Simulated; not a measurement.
# Reflectivity of WC

Qusongite (WC), space group P6̄m2 (No. 187), a = 2.907 Å and c = 2.837 Å. The program computed the response with PBE, from independent transitions between the bands, on a mesh of 18 × 18 × 16 k-points. The carriers enter as a Drude term with a damping of 0.10 eV, which is set by hand. The field points across the optic axis.

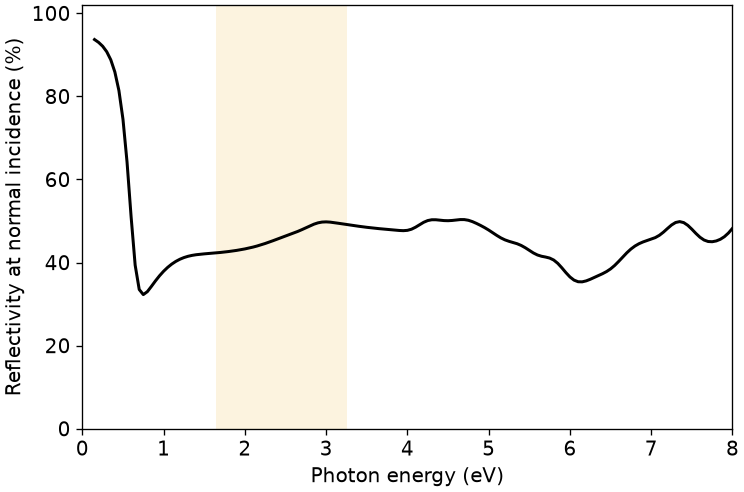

At 0.5 eV the metal reflects 74 % of the light. Within the visible range (shaded) the value runs between 42 and 50 %. Reflectivity falls under one half at 0.7 eV. The carriers alone would have a plasma energy of 3.3 eV; transitions between bands shape the curve as well.

Local fields are left out. Spin–orbit coupling, sizeable for W, isn't included.

Measured cost: 27 s on 4 threads of AMD EPYC 9R45 (Zen 5), shared host (SCF and optical response, PBE, WC, 2 atoms, k-mesh 12×12×10, cutoff 420 eV, dense mesh 18×18×16).
